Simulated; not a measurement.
**BNH (quartet): one geometry, many settings at distance B1–H3 = 1.206 Å**

Aim: run BNH (quartet) at one geometry under a spread of methods and options, and see what each costs and gives.

The runs use an electronic-structure code, Gaussian basis; the settings change from run to run.

17 further runs of the same task are left out: 12 that didn't finish, 5 set aside as unsound or not needed.

## (1) What is computed

The geometry derives from a PBE0/def2-TZVP stationary point (not a proven minimum). One bond is set to the value named and the two fragments are kept rigid.

3 atoms, charge 0, spin multiplicity 4.

Atoms are counted from 1 here; the program's logs count them from 0.

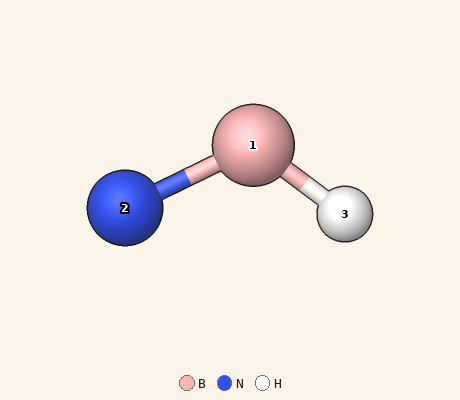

The structure; boron pink, nitrogen blue, hydrogen white; atoms are numbered from 1 in the order of the file.

## (2) MP2 on UHF/aug-cc-pVDZ

Input file in.yaml:

```yaml
crystal:
  periodic: [false, false, false]
  atoms:
    - {symbol: B, position_ang: [0.000000, -0.185227, 0.772970]}
    - {symbol: N, position_ang: [0.000000, 0.087426, -0.705019]}
    - {symbol: H, position_ang: [0.000000, 0.771807, 1.506451]}
basis:
  gaussian: {orbitals: aug-cc-pVDZ}
magnetization: {spin_polarized: true, initial_magnetization: 3}
correlation: {method: mp2, electrons: outside_noble_gas}
```

Started as:

```
> dft run in.yaml --threads 1 --pin off --events-out ev --progress --plain --max-ram 2393MiB
```

Output:

```text
Functional definition: HF
  name "HF"
  cite "Fock, Z. Phys. 61, 126 (1930) doi:10.1007/BF01340294"
  parent pbe
  exchange = exact_x
  correlation = 0
543 factors; integrals over basis functions are off by at most 8.4e-4 eV
mean field evaluation 1: about -2164.1152 eV, gradient 9.9e0 eV
mean field evaluation 2: about -2164.1154 eV, gradient 9.9e0 eV
mean field evaluation 4: about -2165.4848 eV, gradient 1.7e0 eV
mean field evaluation 8: about -2165.6061 eV, gradient 2.2e-1 eV
mean field evaluation 16: about -2151.9424 eV, gradient 2.1e1 eV
mean field evaluation 32: about -2164.5410 eV, gradient 5.6e0 eV
mean field -2165.60936318 eV, -79.5846761942 hartree, gradient 1.5e-6 eV, S^2 3.762123; 5 other end points of the search recorded, 0 dependent functions left out
2 core orbitals not correlated: weight in the atoms' cores, before any rotation towards them, 1.000 or more for the frozen orbitals, at most 0.000 for the correlated occupied ones
reference -2165.60936318 eV, -79.5846761942 hartree; 6, 3 occupied and 47, 50 virtual orbitals, 543 factors
second order -4.25285534 eV of doubles, -0.00000000 eV of singles
Total energy: -2169.86221852 eV, -79.7409657451 hartree
```

Run time: 0.88 s. Hardware: 1 thread of Arm Neoverse V1, shared host.

From the report: ⟨S²⟩ of the determinant 3.762 (pure quartet: 3.75).

## (3) CASSCF(9,8)/cc-pVDZ

Input file in.yaml:

```yaml
crystal:
  periodic: [false, false, false]
  atoms:
    - {symbol: B, position_ang: [0.000000, -0.185227, 0.772970]}
    - {symbol: N, position_ang: [0.000000, 0.087426, -0.705019]}
    - {symbol: H, position_ang: [0.000000, 0.771807, 1.506451]}
basis:
  gaussian: {orbitals: cc-pVDZ}
magnetization: {spin_polarized: false, initial_magnetization: 3}
correlation: {active_space: {window: {electrons: 9, orbitals: 8}, states: [{multiplicity: 4, weights: [1, 0.5]}]}}
output: {forces: true}
```

Same command.

Output:

```text
Functional definition: HF
  name "HF"
  cite "Fock, Z. Phys. 61, 126 (1930) doi:10.1007/BF01340294"
  parent pbe
  exchange = exact_x
  correlation = 0
599 factors; integrals over basis functions are off by at most 1.4e-7 eV
mean field evaluation 1: about -2163.8393 eV, gradient 1.1e1 eV
mean field evaluation 2: about -2163.8408 eV, gradient 1.1e1 eV
mean field evaluation 4: about -2165.2447 eV, gradient 1.4e0 eV
mean field evaluation 8: about -2165.2946 eV, gradient 2.2e-1 eV
mean field evaluation 16: about -2165.1494 eV, gradient 2.2e0 eV
mean field -2165.29742366 eV, -79.5732126281 hartree, gradient 2.3e-6 eV, S^2 3.750000; 2 other end points of the search recorded, 0 dependent functions left out
reference -2165.29742366 eV, -79.5732126281 hartree; 8, 5 occupied and 25, 28 virtual orbitals, 599 factors
state -2166.30893701 eV, -79.6103850582 hartree
state -2164.95162879 eV, -79.5605049010 hartree
the calculation of the forces begins
Total energy: -2165.85650094 eV, -79.5937583391 hartree
Atom 0 at     0.000000    -0.185227     0.772970 Å, force    -0.000000    -0.085400     0.231434 eV/Å
Atom 1 at     0.000000     0.087426    -0.705019 Å, force     0.000000     0.091370    -0.119916 eV/Å
Atom 2 at     0.000000     0.771807     1.506451 Å, force     0.000000    -0.005970    -0.111518 eV/Å
Dipole moment:     0.000000     0.021982     0.058475 e Å
```

It took 4.8 s on 1 thread of Arm Neoverse V1, shared host.

From the report: 1,568 determinants; active occupations (of the averaged states) 2.00, 1.99, 1.65, 1.30, 1.00, 1.00, 0.04, 0.02.

## (4) MP2 on UHF/def2-mTZVP

Input file in.yaml:

```yaml
crystal:
  periodic: [false, false, false]
  atoms:
    - {symbol: B, position_ang: [0.000000, -0.185227, 0.772970]}
    - {symbol: N, position_ang: [0.000000, 0.087426, -0.705019]}
    - {symbol: H, position_ang: [0.000000, 0.771807, 1.506451]}
basis:
  gaussian: {orbitals: def2-mTZVP}
magnetization: {spin_polarized: true, initial_magnetization: 3}
correlation: {method: mp2, electrons: all}
output: {forces: true}
```

Same command.

Output:

```text
Functional definition: HF
  name "HF"
  cite "Fock, Z. Phys. 61, 126 (1930) doi:10.1007/BF01340294"
  parent pbe
  exchange = exact_x
  correlation = 0
367 factors; integrals over basis functions are off by at most 9.6e-4 eV
mean field evaluation 1: about -2164.4583 eV, gradient 1.0e1 eV
mean field evaluation 2: about -2164.4608 eV, gradient 1.0e1 eV
mean field evaluation 4: about -2165.8026 eV, gradient 1.6e0 eV
mean field evaluation 8: about -2165.9168 eV, gradient 2.3e-1 eV
mean field evaluation 16: about -2164.8659 eV, gradient 6.0e0 eV
mean field -2165.92006032 eV, -79.5960941034 hartree, gradient 1.6e-6 eV, S^2 3.761409; 2 other end points of the search recorded, 0 dependent functions left out
reference -2165.92006032 eV, -79.5960941034 hartree; 8, 5 occupied and 33, 36 virtual orbitals, 367 factors
second order -5.03912410 eV of doubles, -0.00000000 eV of singles
the calculation of the forces begins
Total energy: -2170.95918442 eV, -79.7812784983 hartree
Atom 0 at     0.000000    -0.185227     0.772970 Å, force    -0.000000     0.360283     0.260120 eV/Å
Atom 1 at     0.000000     0.087426    -0.705019 Å, force     0.000000    -0.037313    -0.098194 eV/Å
Atom 2 at     0.000000     0.771807     1.506451 Å, force     0.000000    -0.322970    -0.161927 eV/Å
Dipole moment:    -0.000000    -0.001016     0.215907 e Å
```

Wall time 0.61 s (1 thread of Arm Neoverse V1, shared host).

From the report: ⟨S²⟩ of the determinant 3.761 (pure quartet: 3.75).

## (5) CCSD(T) on ROHF/6-31G

Input file in.yaml:

```yaml
crystal:
  periodic: [false, false, false]
  atoms:
    - {symbol: B, position_ang: [0.000000, -0.185227, 0.772970]}
    - {symbol: N, position_ang: [0.000000, 0.087426, -0.705019]}
    - {symbol: H, position_ang: [0.000000, 0.771807, 1.506451]}
basis:
  gaussian: {orbitals: 6-31G}
magnetization: {spin_polarized: false, initial_magnetization: 3}
correlation: {method: ccsd_t, electrons: valence, diis_vectors: 2}
```

Launched as before.

Output:

```text
Functional definition: HF
  name "HF"
  cite "Fock, Z. Phys. 61, 126 (1930) doi:10.1007/BF01340294"
  parent pbe
  exchange = exact_x
  correlation = 0
290 factors; integrals over basis functions are off by at most 2.7e-4 eV
mean field evaluation 1: about -2162.9960 eV, gradient 1.1e1 eV
mean field evaluation 2: about -2162.9964 eV, gradient 1.1e1 eV
mean field evaluation 4: about -2164.3445 eV, gradient 1.0e0 eV
mean field evaluation 8: about -2164.3816 eV, gradient 1.8e-1 eV
mean field evaluation 16: about -2164.2054 eV, gradient 3.8e0 eV
mean field evaluation 32: about -2162.7598 eV, gradient 2.5e-1 eV
mean field evaluation 64: about -2162.0389 eV, gradient 9.0e-3 eV
mean field evaluation 96: about -2163.4836 eV, gradient 2.9e0 eV
mean field -2164.38373346 eV, -79.5396351327 hartree, gradient 2.5e-6 eV, S^2 3.750000; 5 other end points of the search recorded, 0 dependent functions left out
mean field evaluation 128: about -2164.4420 eV, gradient 5.8e-1 eV
determinant -2164.38373346 eV, -79.5396351327 hartree, with singles and doubles -2167.37635258 eV, -79.6496118570 hartree
determinant -2162.75939233 eV, -79.4799416971 hartree, with singles and doubles -2166.13935596 eV, -79.6041530694 hartree
determinant -2162.03886295 eV, -79.4534627308 hartree, with singles and doubles -2165.21813006 eV, -79.5702986422 hartree
determinant -2162.00183085 eV, -79.4521018261 hartree, with singles and doubles -2165.39570188 eV, -79.5768242863 hartree
2 core orbitals not correlated: weight in the atoms' cores, before any rotation towards them, 1.000 or more for the frozen orbitals, at most 0.000 for the correlated occupied ones
reference -2164.38373346 eV, -79.5396351327 hartree; 6, 3 occupied and 12, 15 virtual orbitals, 290 factors
second order -2.33104867 eV of doubles, -0.05188107 eV of singles
cycle   1  -2.99287656 eV  change   -2.6e-4 eV  update   2.1e-3
cycle   2  -2.99388596 eV  change   -1.0e-3 eV  update   1.8e-3
cycle   3  -2.99388538 eV  change    5.7e-7 eV  update   7.8e-4
cycle   4  -2.99403077 eV  change   -1.5e-4 eV  update   4.1e-4
cycle   5  -2.99428077 eV  change   -2.5e-4 eV  update   2.2e-4
cycle   6  -2.99440560 eV  change   -1.2e-4 eV  update   1.2e-4
cycle   7  -2.99443552 eV  change   -3.0e-5 eV  update   7.7e-5
cycle   8  -2.99442479 eV  change    1.1e-5 eV  update   5.9e-5
cycle   9  -2.99441028 eV  change    1.5e-5 eV  update   3.3e-5
cycle  10  -2.99438938 eV  change    2.1e-5 eV  update   2.5e-5
cycle  11  -2.99436763 eV  change    2.2e-5 eV  update   2.1e-5
cycle  12  -2.99436265 eV  change    5.0e-6 eV  update   1.3e-5
cycle  13  -2.99436338 eV  change   -7.3e-7 eV  update   1.0e-5
perturbative correction -0.05433800 eV, -0.0019968846 hartree
Total energy: -2167.43243484 eV, -79.6516728418 hartree
```

Wall time 0.76 s (1 thread of Arm Neoverse V1, shared host).

From the report: correlation -3.0487 eV; T1 0.024; largest double amplitude 0.03.

## (6) MRCISD+Q(relaxed)(9,6)/6-31G

in.yaml: that of step 5 with these lines changed.

```diff
@@ -9,2 +9,3 @@
 magnetization: {spin_polarized: false, initial_magnetization: 3}
-correlation: {method: ccsd_t, electrons: valence, diis_vectors: 2}
+correlation: {method: fic_mrcisd_q_relaxed, electrons: outside_noble_gas, active_space: {window: {electrons: 9, orbitals: 6}}}
+scf: {lower_state_search: off}
```

Same command.

Output:

```text
Functional definition: HF
  name "HF"
  cite "Fock, Z. Phys. 61, 126 (1930) doi:10.1007/BF01340294"
  parent pbe
  exchange = exact_x
  correlation = 0
these checks for a lower state are left out or cut short: stability, starts, cluster_reference, orbital_swaps, neighbouring_geometries, increment
290 factors; integrals over basis functions are off by at most 2.7e-4 eV
mean field evaluation 1: about -2162.9960 eV, gradient 1.1e1 eV
mean field evaluation 2: about -2162.9964 eV, gradient 1.1e1 eV
mean field evaluation 4: about -2164.3445 eV, gradient 1.0e0 eV
mean field evaluation 8: about -2164.3816 eV, gradient 1.8e-1 eV
mean field -2164.38373346 eV, -79.5396351327 hartree, gradient 2.5e-6 eV, S^2 3.750000; 0 other end points of the search recorded, 0 dependent functions left out
reference -2164.38373346 eV, -79.5396351327 hartree; 8, 5 occupied and 12, 15 virtual orbitals, 290 factors
state -2164.38718675 eV, -79.5397620387 hartree
contracted CI cycle   1: correlation 0.00000000 eV, 0.0000000000 hartree, residual 1.33e1 eV
contracted CI cycle   2: correlation -2.75126370 eV, -0.1011070760 hartree, residual 2.23e0 eV
contracted CI cycle   3: correlation -2.84536081 eV, -0.1045650810 hartree, residual 1.12e0 eV
contracted CI cycle   4: correlation -2.87181603 eV, -0.1055372926 hartree, residual 4.53e-1 eV
contracted CI cycle   5: correlation -2.87650641 eV, -0.1057096607 hartree, residual 1.90e-1 eV
contracted CI cycle   6: correlation -2.87753442 eV, -0.1057474395 hartree, residual 8.91e-2 eV
contracted CI cycle   7: correlation -2.87773401 eV, -0.1057547744 hartree, residual 3.65e-2 eV
contracted CI cycle   8: correlation -2.87776767 eV, -0.1057560112 hartree, residual 1.47e-2 eV
contracted CI cycle   9: correlation -2.87777436 eV, -0.1057562572 hartree, residual 6.35e-3 eV
contracted CI cycle  10: correlation -2.87777570 eV, -0.1057563063 hartree, residual 3.24e-3 eV
contracted CI cycle  11: correlation -2.87777592 eV, -0.1057563143 hartree, residual 1.65e-3 eV
contracted CI cycle  12: correlation -2.87777598 eV, -0.1057563167 hartree, residual 6.55e-4 eV
state -2164.38718675 eV, -79.5397620387 hartree; corrected -2167.43549867 eV, -79.6517854354 hartree
Total energy: -2167.43549867 eV, -79.6517854354 hartree
Checks for a lower state left out: stability, starts, cluster_reference, orbital_swaps, neighbouring_geometries, increment
```

Run time: 0.68 s. Hardware: 1 thread of Arm Neoverse V1, shared host.

From the report: 10 determinants; active occupations 2.00, 2.00, 2.00, 1.00, 1.00, 1.00.

## (7) HF/6-31G*

Input file in.yaml:

```yaml
crystal:
  periodic: [false, false, false]
  atoms:
    - {symbol: B, position_ang: [0.000000, -0.185227, 0.772970]}
    - {symbol: N, position_ang: [0.000000, 0.087426, -0.705019]}
    - {symbol: H, position_ang: [0.000000, 0.771807, 1.506451]}
basis:
  gaussian: {orbitals: "6-31G*"}
magnetization: {spin_polarized: true, initial_magnetization: 3}
hamiltonian: {xc: hf}
scf: {lower_state_search: off}
output: {orbitals: {seedname: orbitals}}
```

The command is unchanged.

Output:

```text
Functional definition: HF
  name "HF"
  cite "Fock, Z. Phys. 61, 126 (1930) doi:10.1007/BF01340294"
  parent pbe
  exchange = exact_x
  correlation = 0
these checks for a lower state are left out or cut short: stability, starts, cluster_reference, orbital_swaps, neighbouring_geometries, increment
310 factors; integrals over basis functions are off by at most 6.4e-4 eV
mean field evaluation 1: about -2163.8892 eV, gradient 1.0e1 eV
mean field evaluation 2: about -2163.8903 eV, gradient 1.0e1 eV
mean field evaluation 4: about -2165.1732 eV, gradient 1.6e0 eV
mean field evaluation 8: about -2165.2796 eV, gradient 2.2e-1 eV
mean field evaluation 16: about -2165.2827 eV, gradient 1.4e-6 eV
mean field -2165.28267316 eV, -79.5726705574 hartree, gradient 1.4e-6 eV, S^2 3.759573; 0 other end points of the search recorded, 0 dependent functions left out
reference -2165.28267316 eV, -79.5726705574 hartree; 8, 5 occupied and 24, 27 virtual orbitals, 310 factors
Total energy: -2165.28267316 eV, -79.5726705574 hartree
Checks for a lower state left out: stability, starts, cluster_reference, orbital_swaps, neighbouring_geometries, increment
```

Wall time 0.25 s (1 thread of Arm Neoverse V1, shared host).

From the report: ⟨S²⟩ of the determinant 3.760 (pure quartet: 3.75).

## (8) CCSDT(Q)/B on UHF/6-31G*

in.yaml: that of step 7 with these lines changed.

```diff
@@ -9,4 +9,2 @@
 magnetization: {spin_polarized: true, initial_magnetization: 3}
-hamiltonian: {xc: hf}
-scf: {lower_state_search: off}
-output: {orbitals: {seedname: orbitals}}
+correlation: {method: ccsdt_q_b, electrons: outside_noble_gas}
```

Same command.

Output:

```text
Functional definition: HF
  name "HF"
  cite "Fock, Z. Phys. 61, 126 (1930) doi:10.1007/BF01340294"
  parent pbe
  exchange = exact_x
  correlation = 0
554 factors; integrals over basis functions are off by at most 1.3e-7 eV
mean field evaluation 1: about -2163.8892 eV, gradient 1.0e1 eV
mean field evaluation 2: about -2163.8903 eV, gradient 1.0e1 eV
mean field evaluation 4: about -2165.1733 eV, gradient 1.6e0 eV
mean field evaluation 8: about -2165.2796 eV, gradient 2.2e-1 eV
mean field evaluation 16: about -2163.8911 eV, gradient 1.0e1 eV
mean field evaluation 32: about -2163.1585 eV, gradient 2.7e0 eV
mean field evaluation 64: about -2162.5569 eV, gradient 2.2e0 eV
mean field evaluation 96: about -2162.9464 eV, gradient 1.8e-1 eV
mean field -2165.28270496 eV, -79.5726717261 hartree, gradient 1.4e-6 eV, S^2 3.759573; 5 other end points of the search recorded, 0 dependent functions left out
determinant -2165.28270496 eV, -79.5726717261 hartree, with singles and doubles -2170.02246578 eV, -79.7468547232 hartree
determinant -2163.50304897 eV, -79.5072705747 hartree, with singles and doubles -2168.53659620 eV, -79.6922500235 hartree
determinant -2162.94779538 eV, -79.4868653815 hartree, with singles and doubles -2167.94387904 eV, -79.6704680696 hartree
determinant -2162.80245330 eV, -79.4815241586 hartree, with singles and doubles -2167.72894531 eV, -79.6625694007 hartree
2 core orbitals not correlated: weight in the atoms' cores, before any rotation towards them, 1.000 or more for the frozen orbitals, at most 0.000 for the correlated occupied ones
reference -2165.28270496 eV, -79.5726717261 hartree; 6, 3 occupied and 24, 27 virtual orbitals, 554 factors
second order -3.95727860 eV of doubles, -0.00000000 eV of singles
cycle   1  -4.50212952 eV  change   -5.4e-1 eV  update   6.0e-2
cycle   2  -4.78214184 eV  change   -2.8e-1 eV  update   2.7e-2
cycle   3  -4.85982753 eV  change   -7.8e-2 eV  update   1.7e-2
cycle   4  -4.86261379 eV  change   -2.8e-3 eV  update   8.1e-3
cycle   5  -4.86335324 eV  change   -7.4e-4 eV  update   4.6e-3
cycle   6  -4.86664602 eV  change   -3.3e-3 eV  update   3.1e-3
cycle   7  -4.86675554 eV  change   -1.1e-4 eV  update   2.0e-3
cycle   8  -4.86782561 eV  change   -1.1e-3 eV  update   1.2e-3
cycle   9  -4.86843776 eV  change   -6.1e-4 eV  update   6.3e-4
cycle  10  -4.86803710 eV  change    4.0e-4 eV  update   3.5e-4
cycle  11  -4.86815767 eV  change   -1.2e-4 eV  update   1.9e-4
cycle  12  -4.86815387 eV  change    3.8e-6 eV  update   1.0e-4
cycle  13  -4.86818161 eV  change   -2.8e-5 eV  update   4.5e-5
cycle  14  -4.86818972 eV  change   -8.1e-6 eV  update   2.6e-5
cycle  15  -4.86816672 eV  change    2.3e-5 eV  update   1.6e-5
cycle  16  -4.86815574 eV  change    1.1e-5 eV  update   9.6e-6
cycle  17  -4.86815247 eV  change    3.3e-6 eV  update   6.1e-6
cycle  18  -4.86815594 eV  change   -3.5e-6 eV  update   3.8e-6
cycle  19  -4.86815909 eV  change   -3.2e-6 eV  update   2.1e-6
cycle  20  -4.86815978 eV  change   -6.8e-7 eV  update   1.1e-6
cycle  21  -4.86815945 eV  change    3.3e-7 eV  update   6.4e-7
perturbative correction -0.00512418 eV, -0.0001883101 hartree
Total energy: -2170.15598859 eV, -79.7517615961 hartree
```

Wall time 12 s (1 thread of Arm Neoverse V1, shared host).

From the report: ⟨S²⟩ of the determinant 3.760 (pure quartet: 3.75); correlation -4.8733 eV; T1 0.022; largest double amplitude 0.03.

(Continued in part 2 of 2.)
